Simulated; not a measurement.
## Geometry relaxation of CH3OSSi (charge −1) (part 1 of 2)

System: CH3OSSi, charge −1.
Method: RKS PBE0-D4/def2-TZVPD.

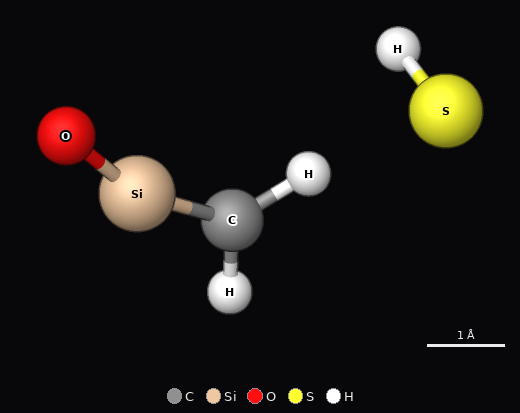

*The starting structure (ball-and-stick view, seen at a tilt).*

Bond lengths as drawn: C–H 1.10 to 1.17 Å, C–Si 1.71 Å, H–S 1.36 Å and O–Si 1.57 Å.

Key numbers:

| quantity | value |
| --- | --- |
| outcome | converged |
| total energy | −21839.6143 eV |
| mean-field energy | −21839.4437 eV |
| dispersion energy | −0.1706 eV |
| SCF solution under orbital rotations | stable |
| largest force (length of the vector) at the end | 0.003 eV/Å |
| hardware | 2 threads of Arm Neoverse V1, 23 GiB of memory available, shared host |
| wall time | 2.8 min (CPU time 5.4 min) |
| peak memory | 0.46 GiB |

Input:
```yaml
crystal:
  periodic: [false, false, false]
  atoms:
    - {symbol: C, position_ang: [-0.069080, -0.467666, -0.569917]}
    - {symbol: Si, position_ang: [1.451252, -1.134213, -0.143421]}
    - {symbol: O, position_ang: [2.776785, -1.458581, 0.637081]}
    - {symbol: S, position_ang: [-1.488646, 2.218711, 0.374236]}
    - {symbol: H, position_ang: [-2.056382, 1.509103, 1.390997]}
    - {symbol: H, position_ang: [-0.414010, 0.571144, -0.160597]}
    - {symbol: H, position_ang: [-0.635180, -0.901544, -1.407645]}
basis:
  gaussian: {orbitals: def2-TZVPD}
total_charge: -1
hamiltonian: {xc: pbe0, dispersion: d4}
relax: {f_tol: 0.005, max_steps: 200}
```

Run as:
```bash
dft run in.yaml --threads 2 --pin off --events-out ev --progress --plain --max-ram 4352MiB
```

Log:
```
Functional definition: PBE0
  name "PBE0"
  cite "Adamo & Barone, J. Chem. Phys. 110, 6158 (1999) doi:10.1063/1.478522"
  cite "Perdew, Burke & Ernzerhof, Phys. Rev. Lett. 77, 3865 (1996) doi:10.1103/PhysRevLett.77.3865"
  parent pbe
  parameter a = 0.25
  parameter kappa = 0.804
  parameter beta = 0.06672455060314922
  exchange = (1 - a)*pbe_x(kappa = kappa, mu = beta*pi^2/3) + a*exact_x
  correlation = pbe_c(beta = beta)
1122 factors; their error is unknown
mean field evaluation 1: about -21829.5698 eV, gradient 5.2e1 eV
mean field evaluation 2: about -21801.6399 eV, gradient 1.0e2 eV
mean field evaluation 4: about -21836.2156 eV, gradient 1.3e1 eV
mean field evaluation 8: about -21836.5598 eV, gradient 1.1e-1 eV
mean field evaluation 16: about -21836.5946 eV, gradient 6.3e-4 eV
mean field -21836.59460947 eV, -802.4800505225 hartree, gradient 3.9e-5 eV, S^2 0.000000; 0 other end points of the search recorded, 0 dependent functions left out
the calculation of the forces begins
reference -21836.59465595 eV, -802.4800522306 hartree; 24, 24 occupied and 169, 169 virtual orbitals, 1122 factors
relax step   1: F+E_penalty+E_count = -21836.72383264 eV  Δ(F+E_penalty+E_count) = +0.000e0 eV  max|allowed force component| = 1.739e0 eV/Å  Δτ_max = 0.0000 Å  (32 SCF iters, accepted)
these checks for a lower state are left out or cut short: starts, cluster_reference, orbital_swaps, neighbouring_geometries, increment
1122 factors; their error is unknown
mean field -21836.65253839 eV, -802.4821793710 hartree, gradient 2.6e-5 eV, S^2 0.000000; 0 other end points of the search recorded, 0 dependent functions left out
[... from here on the field's lines of each further geometry are left out, up to the last ...]
relax step   2: F+E_penalty+E_count = -21836.78353067 eV  Δ(F+E_penalty+E_count) = -5.970e-2 eV  max|allowed force component| = 9.398e-1 eV/Å  Δτ_max = 0.0415 Å  (38 SCF iters, accepted)
relax step   3: F+E_penalty+E_count = -21836.80889085 eV  Δ(F+E_penalty+E_count) = -2.536e-2 eV  max|allowed force component| = 3.105e-1 eV/Å  Δτ_max = 0.0591 Å  (38 SCF iters, accepted)
relax step   4: F+E_penalty+E_count = -21836.81259025 eV  Δ(F+E_penalty+E_count) = -3.699e-3 eV  max|allowed force component| = 2.174e-1 eV/Å  Δτ_max = 0.0578 Å  (36 SCF iters, accepted)
relax step   5: F+E_penalty+E_count = -21836.81681754 eV  Δ(F+E_penalty+E_count) = -4.227e-3 eV  max|allowed force component| = 1.259e-1 eV/Å  Δτ_max = 0.0351 Å  (35 SCF iters, accepted)
relax step   6: F+E_penalty+E_count = -21836.79095524 eV  Δ(F+E_penalty+E_count) = +2.586e-2 eV  max|allowed force component| = 4.543e-1 eV/Å  Δτ_max = 0.1091 Å  (41 SCF iters, rejected (line search))
relax step   7: F+E_penalty+E_count = -21836.82153469 eV  Δ(F+E_penalty+E_count) = -4.717e-3 eV  max|allowed force component| = 4.682e-2 eV/Å  Δτ_max = 0.0531 Å  (36 SCF iters, accepted)
relax step   8: F+E_penalty+E_count = -21836.82063436 eV  Δ(F+E_penalty+E_count) = +9.003e-4 eV  max|allowed force component| = 9.130e-2 eV/Å  Δτ_max = 0.0324 Å  (36 SCF iters, rejected (line search))
relax step   9: F+E_penalty+E_count = -21836.82217353 eV  Δ(F+E_penalty+E_count) = -6.388e-4 eV  max|allowed force component| = 1.704e-2 eV/Å  Δτ_max = 0.0162 Å  (38 SCF iters, accepted)
relax step  10: F+E_penalty+E_count = -21836.82294312 eV  Δ(F+E_penalty+E_count) = -7.696e-4 eV  max|allowed force component| = 6.103e-2 eV/Å  Δτ_max = 0.0464 Å  (36 SCF iters, accepted)
relax step  11: F+E_penalty+E_count = -21836.82355857 eV  Δ(F+E_penalty+E_count) = -6.155e-4 eV  max|allowed force component| = 6.367e-2 eV/Å  Δτ_max = 0.0470 Å  (36 SCF iters, accepted)
relax step  12: F+E_penalty+E_count = -21836.82591173 eV  Δ(F+E_penalty+E_count) = -2.353e-3 eV  max|allowed force component| = 9.704e-2 eV/Å  Δτ_max = 0.1100 Å  (36 SCF iters, accepted)
relax step  13: F+E_penalty+E_count = -21836.84289593 eV  Δ(F+E_penalty+E_count) = -1.698e-2 eV  max|allowed force component| = 2.913e-1 eV/Å  Δτ_max = 0.1677 Å  (40 SCF iters, accepted)
relax step  14: F+E_penalty+E_count = -21836.95092897 eV  Δ(F+E_penalty+E_count) = -1.080e-1 eV  max|allowed force component| = 6.933e-1 eV/Å  Δτ_max = 0.1962 Å  (39 SCF iters, accepted)
relax step  15: F+E_penalty+E_count = -21837.22738246 eV  Δ(F+E_penalty+E_count) = -2.765e-1 eV  max|allowed force component| = 1.042e0 eV/Å  Δτ_max = 0.1953 Å  (40 SCF iters, accepted)
relax step  16: F+E_penalty+E_count = -21837.66126735 eV  Δ(F+E_penalty+E_count) = -4.339e-1 eV  max|allowed force component| = 1.287e0 eV/Å  Δτ_max = 0.1949 Å  (41 SCF iters, accepted)
relax step  17: F+E_penalty+E_count = -21838.24067045 eV  Δ(F+E_penalty+E_count) = -5.794e-1 eV  max|allowed force component| = 1.390e0 eV/Å  Δτ_max = 0.1944 Å  (39 SCF iters, accepted)
relax step  18: F+E_penalty+E_count = -21838.89403779 eV  Δ(F+E_penalty+E_count) = -6.534e-1 eV  max|allowed force component| = 1.335e0 eV/Å  Δτ_max = 0.1954 Å  (40 SCF iters, accepted)
relax step  19: F+E_penalty+E_count = -21839.24909661 eV  Δ(F+E_penalty+E_count) = -3.551e-1 eV  max|allowed force component| = 8.490e-1 eV/Å  Δτ_max = 0.1950 Å  (40 SCF iters, accepted)
relax step  20: F+E_penalty+E_count = -21839.42339731 eV  Δ(F+E_penalty+E_count) = -1.743e-1 eV  max|allowed force component| = 7.905e-1 eV/Å  Δτ_max = 0.1949 Å  (40 SCF iters, accepted)
relax step  21: F+E_penalty+E_count = -21839.46769749 eV  Δ(F+E_penalty+E_count) = -4.430e-2 eV  max|allowed force component| = 4.169e-1 eV/Å  Δτ_max = 0.1538 Å  (39 SCF iters, accepted)
relax step  22: F+E_penalty+E_count = -21839.50268365 eV  Δ(F+E_penalty+E_count) = -3.499e-2 eV  max|allowed force component| = 3.145e-1 eV/Å  Δτ_max = 0.0840 Å  (34 SCF iters, accepted)
relax step  23: F+E_penalty+E_count = -21839.55181480 eV  Δ(F+E_penalty+E_count) = -4.913e-2 eV  max|allowed force component| = 2.083e-1 eV/Å  Δτ_max = 0.2000 Å  (40 SCF iters, accepted)
relax step  24: F+E_penalty+E_count = -21839.58651209 eV  Δ(F+E_penalty+E_count) = -3.470e-2 eV  max|allowed force component| = 1.580e-1 eV/Å  Δτ_max = 0.1628 Å  (39 SCF iters, accepted)
relax step  25: F+E_penalty+E_count = -21839.61062019 eV  Δ(F+E_penalty+E_count) = -2.411e-2 eV  max|allowed force component| = 1.180e-1 eV/Å  Δτ_max = 0.1999 Å  (39 SCF iters, accepted)
relax step  26: F+E_penalty+E_count = -21839.59118703 eV  Δ(F+E_penalty+E_count) = +1.943e-2 eV  max|allowed force component| = 1.982e-1 eV/Å  Δτ_max = 0.1224 Å  (32 SCF iters, rejected (line search))
relax step  27: F+E_penalty+E_count = -21839.61402512 eV  Δ(F+E_penalty+E_count) = -3.405e-3 eV  max|allowed force component| = 3.248e-2 eV/Å  Δτ_max = 0.0544 Å  (32 SCF iters, accepted)
relax step  28: F+E_penalty+E_count = -21839.61415451 eV  Δ(F+E_penalty+E_count) = -1.294e-4 eV  max|allowed force component| = 1.223e-2 eV/Å  Δτ_max = 0.0105 Å  (35 SCF iters, accepted)
relax step  29: F+E_penalty+E_count = -21839.61420053 eV  Δ(F+E_penalty+E_count) = -4.602e-5 eV  max|allowed force component| = 1.937e-2 eV/Å  Δτ_max = 0.0137 Å  (34 SCF iters, accepted)
relax step  30: F+E_penalty+E_count = -21839.61423838 eV  Δ(F+E_penalty+E_count) = -3.785e-5 eV  max|allowed force component| = 1.861e-2 eV/Å  Δτ_max = 0.0026 Å  (36 SCF iters, accepted)
the calculation of the forces begins
reference -21839.44371397 eV, -802.5847531818 hartree; 24, 24 occupied and 169, 169 virtual orbitals, 1122 factors
relax step  31: F+E_penalty+E_count = -21839.61424535 eV  Δ(F+E_penalty+E_count) = -6.974e-6 eV  max|allowed force component| = 2.230e-3 eV/Å  Δτ_max = 0.0010 Å  (23 SCF iters, accepted)
1122 factors; their error is unknown
mean field evaluation 256: about -21839.4437 eV, gradient 9.8e-5 eV
```

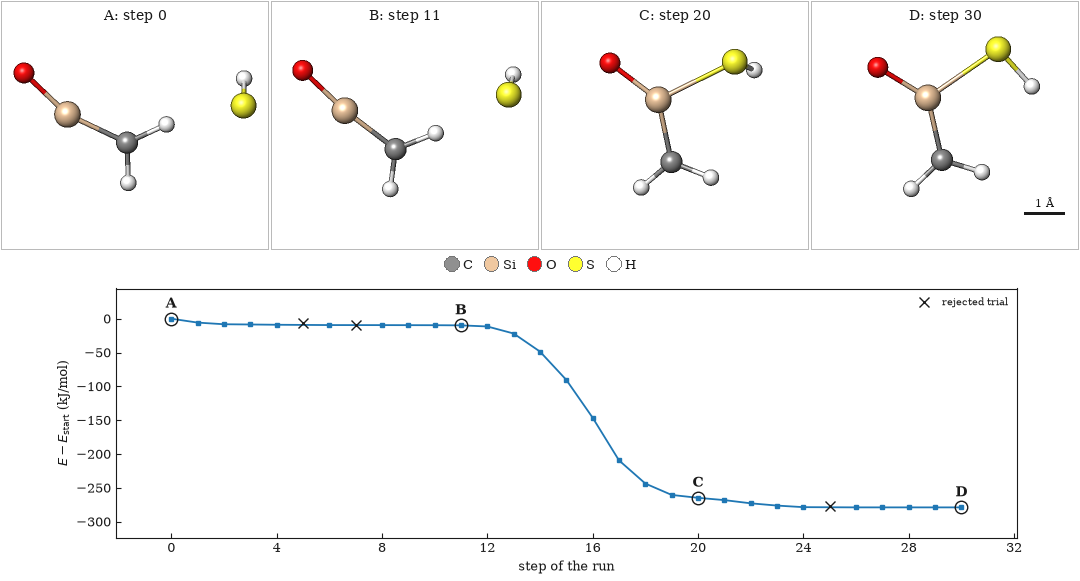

*Frames of the relaxation (ball-and-stick view, seen at a tilt) above the curves, on which the letters mark them (the first geometry is step 0 here and step 1 in the log).*

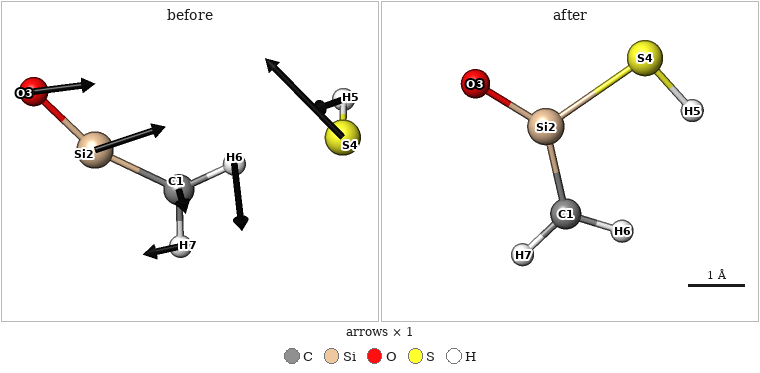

*Before (left) and after (right) the relaxation, at one scale (ball-and-stick view, seen at a tilt). The black arrows give the displacements, at true length.*

The energy falls by 278.9 kJ/mol in 30 geometry steps. The largest force component goes from 1.7 to 0.0022 eV/Å. The line search rejected the trial steps at points 5, 7, 25 (counted from 0) and went back. The atom that moves furthest after the best rigid fit is S4 (2.01 Å). Largest moves by element: S 2.01 Å, H 1.44 Å, Si 1.35 Å, O 1.13 Å, C 0.48 Å. Among the contacts that change: Si2–S4 4.489 → 2.186 Å, C1–H6 1.169 → 1.085 Å, Si2–O3 1.572 → 1.543 Å, S4–H5 1.364 → 1.343 Å. New bonds form: Si2–S4 (4.49 → 2.19 Å). Among the angles that change: C1–Si2–O3 162.1° → 136.3°, Si2–C1–H7 119.5° → 121.7°. (Atoms are counted from 1 in the order of the input.)

```
mean field -21839.44367142 eV, -802.5847516182 hartree, gradient 8.8e-5 eV, S^2 0.000000; 1 other end points of the search recorded, 0 dependent functions left out
the calculation of the forces begins
reference -21839.44371397 eV, -802.5847531818 hartree; 24, 24 occupied and 169, 169 virtual orbitals, 1122 factors
Total energy: -21839.61428790 eV, -802.5910216582 hartree
Atom 0 at    -0.376484    -0.590382    -0.909616 Å, force    -0.000777    -0.001472    -0.002230 eV/Å
Atom 1 at     0.697783    -0.115291     0.350110 Å, force     0.000551     0.000884     0.001381 eV/Å
Atom 2 at     2.101710    -0.533379     0.835157 Å, force     0.001683    -0.000534     0.000542 eV/Å
Atom 3 at    -0.119524     1.489547     1.589517 Å, force    -0.000257     0.000044    -0.000146 eV/Å
Atom 4 at    -1.275002     1.583902     0.910982 Å, force    -0.000051     0.000021     0.000023 eV/Å
Atom 5 at    -1.345592    -0.121480    -1.042912 Å, force    -0.000764     0.000193    -0.000317 eV/Å
Atom 6 at    -0.118153    -1.375963    -1.612505 Å, force    -0.000385     0.000863     0.000746 eV/Å
Dipole moment:    -0.594065     0.451390     0.101515 e Å
```

Trajectory as extended XYZ (Å, eV, eV/Å), 31 frames, from step=1 to step=31:
```
7
Properties=species:S:1:pos:R:3:forces:R:3 step=1 energy=-21836.72383
C    -0.0691   -0.4677   -0.5699    0.2896  -0.4323  -0.1894
Si    1.4513   -1.1342   -0.1434    1.0194   0.1587   0.9449
O     2.7768   -1.4586    0.6371   -1.7387   0.3104  -1.0767
S    -1.4886    2.2187    0.3742   -0.1773  -0.2824   0.3662
H    -2.0564    1.5091    1.3910    0.2066   0.2533  -0.3729
H    -0.4140    0.5711   -0.1606    0.1203  -0.2157  -0.0893
H    -0.6352   -0.9015   -1.4076    0.2802   0.2080   0.4172
7
Properties=species:S:1:pos:R:3:forces:R:3 step=2 energy=-21836.78353
C    -0.0887   -0.4838   -0.5551    0.2322  -0.3179  -0.1352
Si    1.4388   -1.1029   -0.1373    0.6003   0.1316   0.5931
O     2.7427   -1.4355    0.6324   -0.9398   0.1384  -0.6048
S    -1.4570    2.2038    0.3783   -0.1042  -0.0535   0.1703
H    -2.0266    1.4970    1.3793    0.0769   0.1028  -0.1441
H    -0.4297    0.5536   -0.1613    0.0796  -0.0697  -0.0338
H    -0.6148   -0.8953   -1.4157    0.0551   0.0683   0.1545
7
Properties=species:S:1:pos:R:3:forces:R:3 step=3 energy=-21836.80889
C    -0.0764   -0.5023   -0.5782   -0.0817   0.0947  -0.0092
Si    1.4449   -1.0765   -0.1348   -0.2480   0.2487   0.0008
O     2.7071   -1.4286    0.6360    0.3105  -0.1591   0.1089
S    -1.4529    2.2312    0.4306    0.0649   0.0646  -0.0931
H    -2.0424    1.5138    1.3966   -0.0392  -0.0683   0.0703
H    -0.4153    0.5432   -0.2143    0.0587  -0.1727  -0.0195
H    -0.6003   -0.9439   -1.4151   -0.0654  -0.0080  -0.0582
7
Properties=species:S:1:pos:R:3:forces:R:3 step=4 energy=-21836.81259
C    -0.0970   -0.5133   -0.5608   -0.0818  -0.0275  -0.0691
Si    1.4405   -1.0521   -0.1294   -0.1739   0.1566   0.0647
O     2.7067   -1.4200    0.6311    0.2174  -0.1044   0.0439
S    -1.4291    2.2500    0.4242    0.0138  -0.0150  -0.0039
H    -2.0112    1.4845    1.3612   -0.0353   0.0074   0.0383
H    -0.4488    0.5149   -0.1767    0.0825  -0.0272  -0.0680
H    -0.5963   -0.9272   -1.4289   -0.0228   0.0100  -0.0058
7
Properties=species:S:1:pos:R:3:forces:R:3 step=5 energy=-21836.81682
C    -0.1037   -0.5271   -0.5668   -0.0551  -0.0515  -0.0827
Si    1.4413   -1.0353   -0.1238   -0.1008   0.0877   0.0685
O     2.7059   -1.4175    0.6354    0.1259  -0.0573   0.0102
S    -1.4176    2.2431    0.4311   -0.0018   0.0107   0.0038
H    -2.0168    1.5106    1.3841   -0.0240   0.0027   0.0262
H    -0.4623    0.4978   -0.1894    0.0632   0.0092  -0.0279
H    -0.5822   -0.9346   -1.4500   -0.0074  -0.0016   0.0019
7
Properties=species:S:1:pos:R:3:forces:R:3 step=6 energy=-21836.79096 accepted=F
C    -0.0728   -0.4972   -0.6054    0.2464   0.4543   0.3992
Si    1.4195   -1.0019   -0.0223    0.0479  -0.2757  -0.3351
O     2.7335   -1.4973    0.5722   -0.0861   0.1479   0.1460
S    -1.4814    2.2647    0.4444    0.0054   0.0369   0.0684
H    -2.0434    1.5209    1.4173    0.0375   0.0270  -0.0669
H    -0.4227    0.5352   -0.2630   -0.1396  -0.1991   0.0093
H    -0.5679   -0.9876   -1.4224   -0.1114  -0.1914  -0.2209
```
